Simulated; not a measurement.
**V_Al-V_O (+1) in a 96-atom cell of TiAl2O5 (Cmcm)**

Wanted: the geometry of V_Al-V_O at charge +1 in TiAl2O5 (Cmcm), and the states that it brings. We take a cell of 96 host atoms with 1 Al and 1 O taken out.

Method: plane-wave PAW DFT, PBEsol; relaxation and single points of a defect supercell at fixed charge in a uniform background.

### 1. Starting point

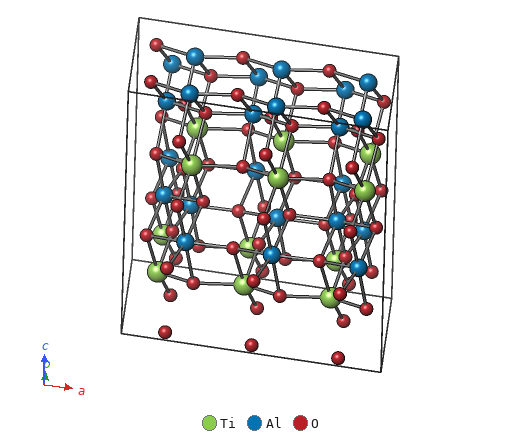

The starting structure, seen slightly off an axis (titanium green, aluminium blue, oxygen red). Bonds to atoms that aren't drawn are left out. Some periodic images of atoms are drawn too.

The cell holds 94 atoms: 12 Ti, 23 Al and 59 O. Its edges and angles: a = 10.812 Å, b = 10.030 Å, c = 9.641 Å, α = 90.0°, β = 90.0°, γ = 111.1°. It derives from TiAl2O5 (space group Cmcm). Nearest the centre at fractional (0.484, 0.452, 0.586): O46 at 1.97 Å, O40 at 2.23 Å, O9 at 2.23 Å, Al53 at 2.24 Å, O45 at 2.36 Å, Ti49 at 2.69 Å, O41 at 2.88 Å, O59 at 2.98 Å. The cell carries charge +1.

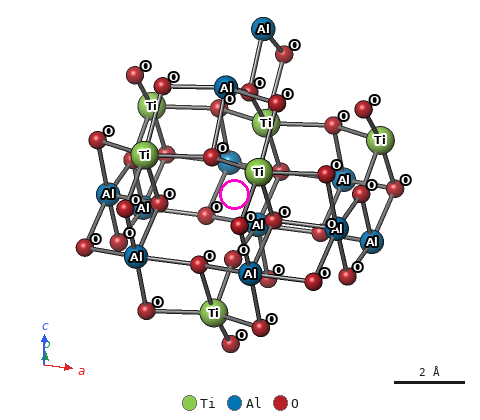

The atoms within 5 Å of the centre. A ring marks the centre wherever it is empty.

Known beforehand: the electronic dielectric constant, (4.04, 4.01, 4.42), and the static one, (10.47, 9.50, 23.16), computed on the host (DFPT, PBEsol).

The cell's shortest repeat is 9.6 Å.

### 2. Relaxation, PBEsol

Each atom starts 0.05 Å or so off its site in a random direction. Forces are taken at the zone centre alone. The cell holds 1 electron fewer than the neutral one, with a uniform background that keeps it neutral on the whole.

A first try with fixed occupations did not converge (60 cycles in all, 30 s). This run has a Fermi–Dirac width of 0.01 eV.

Input file qp1.relax_smeared/input.yaml:

```yaml
crystal:
  lattice:
    - [-10.81153327, 0.0, 0.0]
    - [3.60384442, -9.36046466, 0.0]
    - [0.0, 0.0, 9.64149422]
  atoms:
    - { symbol: Ti, position: [0.10503818, 0.31511455, 0.25] }
    - { symbol: Ti, position: [0.22829515, 0.18488545, 0.75] }
[... 2 atom lines left out ...]
    - { symbol: Al, position: [0.11974583, 0.3592375, 0.55614979] }
    - { symbol: Al, position: [0.2135875, 0.1407625, 0.44385021] }
[... 1 atom line left out ...]
    - { symbol: O, position: [0.27078353, 0.31235059, 0.93325666] }
    - { symbol: O, position: [0.27078353, 0.31235059, 0.56674334] }
    - { symbol: O, position: [0.0625498, 0.18764941, 0.43325666] }
[... 2 atom lines left out ...]
    - { symbol: O, position: [0.24526147, 0.2357844, 0.25] }
    - { symbol: O, position: [0.08807187, 0.2642156, 0.75] }
    - { symbol: O, position: [0.15177377, 0.4553213, 0.38239659] }
    - { symbol: O, position: [0.18155957, 0.0446787, 0.61760341] }
[... 1 atom line left out ...]
    - { symbol: Ti, position: [0.22829515, 0.68488545, 0.75] }
[... 3 atom lines left out ...]
    - { symbol: Al, position: [0.2135875, 0.6407625, 0.44385021] }
[... 5 atom lines left out ...]
    - { symbol: O, position: [0.18155957, 0.5446787, 0.88239659] }
[... 3 atom lines left out ...]
    - { symbol: O, position: [0.18155957, 0.5446787, 0.61760341] }
    - { symbol: Ti, position: [0.43837152, 0.31511455, 0.25] }
    - { symbol: Ti, position: [0.56162848, 0.18488545, 0.75] }
    - { symbol: Al, position: [0.45307917, 0.3592375, 0.94385021] }
[... 1 atom line left out ...]
    - { symbol: Al, position: [0.54692083, 0.1407625, 0.44385021] }
[... 1 atom line left out ...]
    - { symbol: O, position: [0.60411686, 0.31235059, 0.93325666] }
    - { symbol: O, position: [0.60411686, 0.31235059, 0.56674334] }
    - { symbol: O, position: [0.39588314, 0.18764941, 0.43325666] }
    - { symbol: O, position: [0.4851071, 0.4553213, 0.11760341] }
[... 1 atom line left out ...]
    - { symbol: O, position: [0.5785948, 0.2357844, 0.25] }
    - { symbol: O, position: [0.4214052, 0.2642156, 0.75] }
    - { symbol: O, position: [0.4851071, 0.4553213, 0.38239659] }
    - { symbol: O, position: [0.5148929, 0.0446787, 0.61760341] }
[... 1 atom line left out ...]
    - { symbol: Ti, position: [0.56162848, 0.68488545, 0.75] }
[... 2 atom lines left out ...]
    - { symbol: Al, position: [0.45307917, 0.8592375, 0.55614979] }
    - { symbol: Al, position: [0.54692083, 0.6407625, 0.44385021] }
[... 2 atom lines left out ...]
    - { symbol: O, position: [0.60411686, 0.81235059, 0.56674334] }
    - { symbol: O, position: [0.39588314, 0.68764941, 0.43325666] }
[... 1 atom line left out ...]
    - { symbol: O, position: [0.5148929, 0.5446787, 0.88239659] }
    - { symbol: O, position: [0.5785948, 0.7357844, 0.25] }
    - { symbol: O, position: [0.4214052, 0.7642156, 0.75] }
[... 5 atom lines left out ...]
    - { symbol: Al, position: [0.7864125, 0.3592375, 0.55614979] }
[... 4 atom lines left out ...]
    - { symbol: O, position: [0.72921647, 0.18764941, 0.43325666] }
[... 3 atom lines left out ...]
    - { symbol: O, position: [0.75473853, 0.2642156, 0.75] }
    - { symbol: O, position: [0.81844043, 0.4553213, 0.38239659] }
[... 2 atom lines left out ...]
    - { symbol: Ti, position: [0.89496182, 0.68488545, 0.75] }
[... 2 atom lines left out ...]
    - { symbol: Al, position: [0.7864125, 0.8592375, 0.55614979] }
    - { symbol: Al, position: [0.88025417, 0.6407625, 0.44385021] }
[... 3 atom lines left out ...]
    - { symbol: O, position: [0.72921647, 0.68764941, 0.43325666] }
[... 1 atom line left out ...]
    - { symbol: O, position: [0.84822623, 0.5446787, 0.88239659] }
[... 1 atom line left out ...]
    - { symbol: O, position: [0.75473853, 0.7642156, 0.75] }
[... 1 atom line left out ...]
    - { symbol: O, position: [0.84822623, 0.5446787, 0.61760341] }
  host:
    repeats: [3, 2, 1]
    atoms:
      - { symbol: Ti, position: [0.31511455, 0.6302291, 0.25] }
      - { symbol: Ti, position: [0.68488545, 0.3697709, 0.75] }
      # ... 14 more atoms of the perfect host
total_charge: 1
basis:
  ecutwfc: 420
  xc_grid: 2
hamiltonian:
  xc: pbesol
kpoints:
  mp_grid: { grid: [1, 1, 1] }
scf:
  occupations: { method: fermi_dirac, width: 0.01 }
  max_iter: 60
output:
  forces: true
  charged_corrections:
    epsilon: [4.04, 4.01, 4.42]
    static_epsilon: [10.47, 9.5, 23.16]
    defect_position: [0.483968, 0.451903, 0.586257]
relax:
  f_tol: 0.02
  max_steps: 80
  random_displacement: { amplitude: 0.05, seed: 6941 }
checkpoint:
  write: "../qp1.relax_smeared.run"
  compress: false
  write_wavefunctions: true
  write_every: 100000
```

On the command line:

```
$ dft run input.yaml --threads 4 --pin off --max-ram 6594MiB --backend cpu --events-out ev --progress --plain --runs-dir out
```

Numbers of over 12 decimals in the logs are rounded to 6 here.

The program printed:

```text
[... repeated set-up lines and file paths are left out, and long positions are rounded to six places ...]
Engine: dft, aarch64-unknown-linux-gnu
Pseudopotentials: kind: paw
Pseudopotential: Ti, paw, valence charge 12, recommended cutoff 420 eV (normal), Ti.paw
Pseudopotential: Al, paw, valence charge 3, recommended cutoff 420 eV (normal), Al.paw
Pseudopotential: O, paw, valence charge 6, recommended cutoff 420 eV (normal), O.paw
Functional definition: PBEsol
  exchange = pbesol_x
  correlation = pbesol_c
Crystal: 94 atoms, lattice volume = 975.729 Å³
Basis set: ecut = 420 eV, 19047 PW (Γ), exchange–correlation on 150×144×144 points (8 copies of the dense FFT grid, shifted against one another)
Bands: 377, of which v1, the nominal top of the filled ones, is band 283 counted from 1 (282 counted from 0)
Symmetry: 1 space group operations
k-points: 1
Non-local potential: Ti, projectors of the file, l = 0: 3, l = 1: 2, l = 2: 3, l = 3: 1
Non-local potential: Al, projectors of the file, l = 0: 2, l = 1: 2, l = 2: 1
Non-local potential: O, projectors of the file, l = 0: 2, l = 1: 2, l = 2: 1
PAW form: soft (Blöchl's): semilocal exchange-correlation on the pseudo side does not see the compensation charge
PAW frozen core: Ti, regenerated for the run's functional, and the local potential with it (the file was generated under x = pbe(κ = 0.804, μ = 0.219515), c = pbe(β = 0.066725))
PAW frozen core: Al, regenerated for the run's functional, and the local potential with it (the file was generated under x = pbe(κ = 0.804, μ = 0.219515), c = pbe(β = 0.066725))
PAW frozen core: O, regenerated for the run's functional, and the local potential with it (the file was generated under x = pbe(κ = 0.804, μ = 0.219515), c = pbe(β = 0.066725))
PAW one-centre angular grid: Ti, 590 points (default); XC on 64 Gauss nodes
PAW one-centre angular grid: Al, 110 points (default); XC on 64 Gauss nodes
PAW one-centre angular grid: O, 110 points (default); XC on 64 Gauss nodes
Initial density: superposition of atomic densities (neutral atoms scaled as one to the charged cell's electrons: chi_scale 0, normalization atom), corrected by the library's trained network
Initial wavefunctions: pseudopotential atomic-orbital guess
Functional: x = pbesol(κ = 0.804, μ = 0.123457), c = pbesol(β = 0.046)
SCF iter   1: F=—  HF=-74977.871623 eV  |F-HF|=—  |Δ(HF+E_count)|=         —  Δρ=2.75e-2  dr2=9.87e0  ethr=1.77e-3  ⟨swp⟩=6.0  Hψ=1450  notcnv=0  defer=83
preconditioner: auto → Resta (q_TF=auto, 2.492 Å⁻¹)  ε∞=5.3  [insulator: Δε(μ)=0.195 eV  Ē_g=12.384 eV  σ=0.010 eV  W_gap=1.00  n_scr=250 (ndim 8)  ℏωp=25.8 eV  f_vac=0.060  D(μ)=0.02/eV (n_scr^D=0)  ε∞_Penn≈5.3]
SCF iter   2: F=—  HF=-74978.415579 eV  |F-HF|=—  |Δ(HF+E_count)|=   5.44e-1  Δρ=3.67e-2  dr2=1.38e1  ethr=1.74e-3  ⟨swp⟩=2.0  Hψ=671  notcnv=0  defer=89
SCF iter   3: F=—  HF=-74977.646370 eV  |F-HF|=—  |Δ(HF+E_count)|=   7.69e-1  Δρ=3.37e-2  dr2=1.41e1  ethr=1.74e-3  ⟨swp⟩=2.0  Hψ=443  notcnv=0  defer=89
SCF iter   4: F=—  HF=-74976.730843 eV  |F-HF|=—  |Δ(HF+E_count)|=   9.16e-1  Δρ=1.77e-2  dr2=3.43e0  ethr=1.74e-3  ⟨swp⟩=2.0  Hψ=467  notcnv=0  defer=89
SCF iter   5: F=—  HF=-74976.980845 eV  |F-HF|=—  |Δ(HF+E_count)|=   2.50e-1  Δρ=2.33e-2  dr2=5.77e0  ethr=6.06e-4  ⟨swp⟩=2.0  Hψ=443  notcnv=0  defer=89
SCF iter   6: F=—  HF=-74976.675038 eV  |F-HF|=—  |Δ(HF+E_count)|=   3.06e-1  Δρ=1.19e-2  dr2=1.29e0  ethr=6.06e-4  ⟨swp⟩=2.0  Hψ=290  notcnv=0  defer=89
SCF iter   7: F=—  HF=-74976.696215 eV  |F-HF|=—  |Δ(HF+E_count)|=   2.12e-2  Δρ=2.05e-2  dr2=4.35e0  ethr=2.28e-4  ⟨swp⟩=2.0  Hψ=313  notcnv=0  defer=89  recentre
SCF iter   8: F=—  HF=-74976.635253 eV  |F-HF|=—  |Δ(HF+E_count)|=   6.10e-2  Δρ=1.44e-2  dr2=2.02e0  ethr=2.28e-4  ⟨swp⟩=2.0  Hψ=292  notcnv=0  defer=89
SCF iter   9: F=—  HF=-74976.574258 eV  |F-HF|=—  |Δ(HF+E_count)|=   6.10e-2  Δρ=7.75e-3  dr2=5.34e-1  ethr=2.28e-4  ⟨swp⟩=1.0  Hψ=434  notcnv=0  defer=89
SCF iter  10: F=—  HF=-74976.565726 eV  |F-HF|=—  |Δ(HF+E_count)|=   8.53e-3  Δρ=5.97e-3  dr2=3.48e-1  ethr=9.43e-5  ⟨swp⟩=1.0  Hψ=288  notcnv=0  defer=89
SCF iter  11: F=—  HF=-74976.562301 eV  |F-HF|=—  |Δ(HF+E_count)|=   3.43e-3  Δρ=2.99e-3  dr2=1.11e-1  ethr=6.15e-5  ⟨swp⟩=1.0  Hψ=288  notcnv=0  defer=89
SCF iter  12: F=—  HF=-74976.564673 eV  |F-HF|=—  |Δ(HF+E_count)|=   2.37e-3  Δρ=4.72e-3  dr2=2.57e-1  ethr=1.96e-5  ⟨swp⟩=1.0  Hψ=288  notcnv=0  defer=89  recentre
SCF iter  13: F=—  HF=-74976.561895 eV  |F-HF|=—  |Δ(HF+E_count)|=   2.78e-3  Δρ=2.33e-3  dr2=6.72e-2  ethr=1.96e-5  ⟨swp⟩=2.0  Hψ=289  notcnv=0  defer=89
SCF iter  14: F=—  HF=-74976.561236 eV  |F-HF|=—  |Δ(HF+E_count)|=   6.60e-4  Δρ=1.59e-3  dr2=3.32e-2  ethr=1.19e-5  ⟨swp⟩=1.0  Hψ=288  notcnv=0  defer=89
SCF iter  15: F=—  HF=-74976.561044 eV  |F-HF|=—  |Δ(HF+E_count)|=   1.92e-4  Δρ=7.18e-4  dr2=4.54e-3  ethr=5.86e-6  ⟨swp⟩=1.0  Hψ=288  notcnv=0  defer=89
SCF iter  16: F=—  HF=-74976.562872 eV  |F-HF|=—  |Δ(HF+E_count)|=   1.83e-3  Δρ=6.80e-4  dr2=4.49e-3  ethr=8.02e-7  ⟨swp⟩=1.0  Hψ=288  notcnv=0  defer=89
SCF iter  17: F=—  HF=-74976.562885 eV  |F-HF|=—  |Δ(HF+E_count)|=   1.38e-5  Δρ=3.89e-4  dr2=1.57e-3  ethr=7.94e-7  ⟨swp⟩=1.0  Hψ=288  notcnv=0  defer=89
SCF iter  18: F=—  HF=-74976.562880 eV  |F-HF|=—  |Δ(HF+E_count)|=   5.08e-6  Δρ=1.52e-4  dr2=3.17e-4  ethr=2.78e-7  ⟨swp⟩=1.0  Hψ=288  notcnv=0  defer=89
SCF iter  19: F=—  HF=-74976.562892 eV  |F-HF|=—  |Δ(HF+E_count)|=   1.19e-5  Δρ=7.67e-5  dr2=7.71e-5  ethr=5.59e-8  ⟨swp⟩=1.0  Hψ=288  notcnv=0  defer=89
SCF iter  20: F=—  HF=-74976.562905 eV  |F-HF|=—  |Δ(HF+E_count)|=   1.29e-5  Δρ=9.44e-5  dr2=1.16e-4  ethr=1.36e-8  ⟨swp⟩=2.0  Hψ=289  notcnv=0  defer=89
SCF iter  21: F=-74976.562909 eV  HF=-74976.562909 eV  |F-HF|=6.09e-8  |Δ(HF+E_count)|=   4.22e-6  Δρ=1.63e-5  dr2=2.37e-6  ethr=1.77e-9  ⟨swp⟩=2.0  Hψ=941  notcnv=0
SCF 1 converged in 21 iterations: F = -74976.562909 eV  dr2 = 2.37e-6
  greatest PAW one-centre occupation: 0.999 electrons in one spin orbital (limit 2), on the Ti atom at site 47 (counted from 0), in its partial waves of l = 0
relax step   1: F+E_penalty+E_count = -74976.56290938 eV  Δ(F+E_penalty+E_count) = +0.000e0 eV  max|allowed force component| = 3.976e0 eV/Å  Δτ_max = 0.0000 Å  (21 SCF iters, dr2 threshold 1.00e-5 eV, accepted)
[... the SCF cycles and remarks between the steps are left out from here to the last step ...]
relax step   2: F+E_penalty+E_count = -74979.57166452 eV  Δ(F+E_penalty+E_count) = -3.009e0 eV  max|allowed force component| = 2.065e0 eV/Å  Δτ_max = 0.1540 Å  (19 SCF iters, dr2 threshold 1.00e-4 eV, accepted)
relax step   3: F+E_penalty+E_count = -74981.11184917 eV  Δ(F+E_penalty+E_count) = -1.540e0 eV  max|allowed force component| = 5.299e-1 eV/Å  Δτ_max = 0.2000 Å  (19 SCF iters, dr2 threshold 1.00e-4 eV, accepted)
relax step   4: F+E_penalty+E_count = -74980.97855397 eV  Δ(F+E_penalty+E_count) = +1.333e-1 eV  max|allowed force component| = 1.012e0 eV/Å  Δτ_max = 0.2000 Å  (19 SCF iters, dr2 threshold 1.85e-5 eV, rejected (line search))
relax step   5: F+E_penalty+E_count = -74981.29511468 eV  Δ(F+E_penalty+E_count) = -1.833e-1 eV  max|allowed force component| = 1.658e-1 eV/Å  Δτ_max = 0.1000 Å  (30 SCF iters, accepted)
relax step   6: F+E_penalty+E_count = -74981.28643680 eV  Δ(F+E_penalty+E_count) = +8.678e-3 eV  max|allowed force component| = 3.869e-1 eV/Å  Δτ_max = 0.0670 Å  (20 SCF iters, dr2 threshold 1.81e-6 eV, rejected (line search))
relax step   7: F+E_penalty+E_count = -74981.30771530 eV  Δ(F+E_penalty+E_count) = -1.260e-2 eV  max|allowed force component| = 1.133e-1 eV/Å  Δτ_max = 0.0198 Å  (26 SCF iters, accepted)
relax step   8: F+E_penalty+E_count = -74981.31310540 eV  Δ(F+E_penalty+E_count) = -5.390e-3 eV  max|allowed force component| = 6.456e-2 eV/Å  Δτ_max = 0.0176 Å  (18 SCF iters, dr2 threshold 1.26e-6 eV, accepted)
relax step   9: F+E_penalty+E_count = -74981.31406886 eV  Δ(F+E_penalty+E_count) = -9.635e-4 eV  max|allowed force component| = 2.954e-2 eV/Å  Δτ_max = 0.0070 Å  (16 SCF iters, dr2 threshold 1.35e-6 eV, accepted)
SCF iter   1: F=—  HF=-74981.313047 eV  |F-HF|=—  |Δ(HF+E_count)|=         —  Δρ=7.69e-4  dr2=5.94e-3  ethr=1.32e-5  ⟨swp⟩=4.0  Hψ=620  notcnv=0  defer=87
SCF iter   2: F=—  HF=-74981.312949 eV  |F-HF|=—  |Δ(HF+E_count)|=   9.78e-5  Δρ=6.16e-4  dr2=1.89e-3  ethr=1.05e-6  ⟨swp⟩=2.0  Hψ=435  notcnv=0  defer=87
SCF iter   3: F=—  HF=-74981.312773 eV  |F-HF|=—  |Δ(HF+E_count)|=   1.76e-4  Δρ=2.10e-4  dr2=4.43e-4  ethr=3.33e-7  ⟨swp⟩=3.0  Hψ=581  notcnv=0  defer=87
SCF iter   4: F=—  HF=-74981.312782 eV  |F-HF|=—  |Δ(HF+E_count)|=   9.35e-6  Δρ=1.99e-4  dr2=5.17e-4  ethr=7.83e-8  ⟨swp⟩=2.0  Hψ=578  notcnv=0  defer=87
SCF iter   5: F=—  HF=-74981.312735 eV  |F-HF|=—  |Δ(HF+E_count)|=   4.75e-5  Δρ=1.07e-4  dr2=1.44e-4  ethr=7.83e-8  ⟨swp⟩=2.0  Hψ=382  notcnv=0  defer=87
SCF iter   6: F=—  HF=-74981.312743 eV  |F-HF|=—  |Δ(HF+E_count)|=   7.97e-6  Δρ=7.05e-5  dr2=6.50e-5  ethr=2.54e-8  ⟨swp⟩=2.0  Hψ=440  notcnv=0  defer=87
SCF iter   7: F=—  HF=-74981.314472 eV  |F-HF|=—  |Δ(HF+E_count)|=   1.73e-3  Δρ=4.20e-5  dr2=2.26e-5  ethr=1.15e-8  ⟨swp⟩=2.0  Hψ=383  notcnv=0  defer=87
SCF iter   8: F=—  HF=-74981.314471 eV  |F-HF|=—  |Δ(HF+E_count)|=   2.46e-7  Δρ=2.60e-5  dr2=9.56e-6  ethr=3.99e-9  ⟨swp⟩=2.0  Hψ=395  notcnv=0  defer=87
SCF iter   9: F=—  HF=-74981.314471 eV  |F-HF|=—  |Δ(HF+E_count)|=   3.83e-7  Δρ=1.62e-5  dr2=3.37e-6  ethr=1.69e-9  ⟨swp⟩=2.0  Hψ=448  notcnv=0  defer=87
SCF iter  10: F=—  HF=-74981.314471 eV  |F-HF|=—  |Δ(HF+E_count)|=   1.37e-7  Δρ=1.11e-5  dr2=1.52e-6  ethr=5.96e-10  ⟨swp⟩=1.0  Hψ=290  notcnv=0  defer=87
SCF iter  11: F=—  HF=-74981.314471 eV  |F-HF|=—  |Δ(HF+E_count)|=   7.65e-8  Δρ=7.77e-6  dr2=8.42e-7  ethr=2.69e-10  ⟨swp⟩=2.0  Hψ=447  notcnv=0  defer=87
SCF iter  12: F=—  HF=-74981.314471 eV  |F-HF|=—  |Δ(HF+E_count)|=   5.74e-8  Δρ=5.80e-6  dr2=4.43e-7  ethr=1.49e-10  ⟨swp⟩=2.0  Hψ=460  notcnv=0  defer=87
SCF iter  13: F=—  HF=-74981.314471 eV  |F-HF|=—  |Δ(HF+E_count)|=   2.54e-8  Δρ=3.57e-6  dr2=1.52e-7  ethr=7.83e-11  ⟨swp⟩=2.0  Hψ=463  notcnv=0  defer=87
SCF iter  14: F=-74981.314471 eV  HF=-74981.314471 eV  |F-HF|=5.85e-8  |Δ(HF+E_count)|=   7.99e-9  Δρ=2.56e-6  dr2=7.25e-8  ethr=1.77e-11  ⟨swp⟩=3.0  Hψ=947  notcnv=0
SCF 10 converged in 14 iterations: F = -74981.314471 eV  dr2 = 7.25e-8
relax step  10: F+E_penalty+E_count = -74981.31447058 eV  Δ(F+E_penalty+E_count) = -4.017e-4 eV  max|allowed force component| = 1.488e-2 eV/Å  Δτ_max = 0.0033 Å  (14 SCF iters, accepted)
NSCF: frozen V_eff on 1 k-points
the band table was solved once a step of the walk had ended and its energy, with any forces and stress, was formed, with the checks that follow a solve (1612 applications of the Hamiltonian). They found nothing against the state; [...]
SCF converged after 14 iterations
Free energy (F): -74981.314471 eV
Harris-Foulkes:  -74981.314471 eV  (|F-HF|=5.85e-8)
Internal energy: -74981.290343 eV  (E = F + TS)
E sigma→0 (E₀):  -74981.302407 eV
Entropy (-TS):   -0.024127 eV (-0.257 meV/atom)
Fermi energy:    6.539222 eV
--- Per-component energies (eV) ---
  E_band       = -2960.576146
  E_kinetic    = 14304.233712
  E_local      = -37673.071043  (includes V_loc(G=0)·N_el)
  E_nonlocal   = 3107.446150
  E_hartree    = 14616.094657
  E_xc         = -6420.636483
  E_vxc        = -7719.871919  (∫ρ·V_xc dr)
  E_paw        = -31706.919093  (= ΣΔE_a)
  E_vpaw       = -4211.651827  (= ΣTr[D̂ρ^β])
  E_aug_tail   = 0.147518  (compensation charges beyond the density's cutoff)
  E_ewald      = -31212.780557
  E_core_change = 4.194796  (= ΣΔE_core)
  E_smearing   = -0.024127  (= −TS)
  E_closure    = -0.000000  (closes the sum)
  E_deformation_potential = 16.678357  (in the stress; not in F)
  Σ components = -74981.314471   (vs F -74981.314471, Δ=0.00e0)
--- Forces (eV/Å), atoms counted from 1 ---
  atom   1  Ti     0.00612106    -0.00198185    -0.00331135
  atom   2  Ti     0.00178239     0.00368866     0.00412318
  [... 6 atoms left out ...]
  atom   9  O     -0.00095796     0.00014722    -0.00084748
  [... 30 atoms left out ...]
  atom  40  O      0.00115519     0.00182526     0.00365311
  atom  41  O     -0.00451485    -0.00410562    -0.01029806
  [... 3 atoms left out ...]
  atom  45  O     -0.00962846    -0.00004410     0.00105171
  atom  46  O      0.00034240     0.01487580    -0.00152572
  [... 2 atoms left out ...]
  atom  49  Ti    -0.00149071     0.00158204     0.00580024
  [... 3 atoms left out ...]
  atom  53  Al     0.00223196    -0.00069346    -0.00576770
  [... 3 atoms left out ...]
  atom  57  O      0.00785040     0.00065929    -0.00082065
  [... 1 atom left out ...]
  atom  59  O      0.00058193     0.00733001     0.00571530
  [... 28 atoms left out ...]
  atom  88  O     -0.00689626     0.00087800     0.00033000
  [... 6 atoms left out ...]
  max |Σ_I F_I| component: 7.36e-5 eV/Å
--- Charged-cell corrections in eV (Makov–Payne, q = +1.000 e, ε = [10.470, 9.500, 23.160]) ---
  F (periodic)     = -74981.314471  (uncorrected; the corrections below are reported, never added to it)
  E_corr1          = +0.145203  (monopole, q²α_M/2ε̄L, of the cell on which ε is isotropic)
  F Makov-Payne    = -74981.169268  (F + E_corr1; no measured alignment; for a localised charge, not one spread in a band: unchecked)
  no potential alignment in this run, which stands beside a crystal: run the host's input off dft write-host-input, and read the two finished runs by dft place-levels (neither reads a slab, a wire or a sheet, whose cell leaves a vacuum)
--- Band table (eV) ---
  k-point 0: bands = ["-49.8872", "-49.6066", "-49.5595", "-49.5330", [... 369 left out ...] "16.9629", "17.0904", "17.3099", "17.3657"]
--- Relaxed structure (10 steps of the walk, 8 accepted, 0 SCFs on fresh bases) ---
  F+E_penalty+E_count = -74981.31447058 eV   max|allowed force component| = 1.488e-2 eV/Å
  atoms:
    - { symbol: Ti, position: [0.104428, 0.314117, 0.250348] }
    - { symbol: Ti, position: [0.234837, 0.193218, 0.745060] }
    [... 6 atoms left out ...]
    - { symbol: O, position: [0.259218, 0.300903, 0.569027] }
    [... 30 atoms left out ...]
    - { symbol: O, position: [0.607078, 0.299409, 0.570757] }
    - { symbol: O, position: [0.390403, 0.167920, 0.409388] }
    [... 3 atoms left out ...]
    - { symbol: O, position: [0.418289, 0.255264, 0.770838] }
    - { symbol: O, position: [0.485881, 0.459292, 0.384473] }
    [... 2 atoms left out ...]
    - { symbol: Ti, position: [0.568948, 0.708131, 0.771376] }
    [... 3 atoms left out ...]
    - { symbol: Al, position: [0.547345, 0.643458, 0.420261] }
    [... 3 atoms left out ...]
    - { symbol: O, position: [0.394972, 0.684954, 0.431110] }
    [... 1 atom left out ...]
    - { symbol: O, position: [0.515253, 0.546698, 0.866014] }
    [... 28 atoms left out ...]
    - { symbol: O, position: [0.727676, 0.684347, 0.430581] }
    [... 6 atoms left out ...]
```

It took 2.9 min on 4 threads of Arm Neoverse V2, shared host; peak memory 1.4 GiB; 11 min of CPU time.

(Continued in part 2 of 2.)

[Logs are printed without paths, hosts, clocks, repeated set-up lines and the standing remarks that a program may print on its own settings, such as how far it seeks lower states.]

[Hosts, paths, dates, database ids (printed as entryN), source tags and the programs' standing remarks are cut or masked in the printed files.]

[A defect's name tells the site on which it was built; relaxed atoms can leave that site.]

[For some hosts the program warned that the k-mesh of the response run may be too coarse for force constants and the static dielectric constant; such warnings are not shown here.]
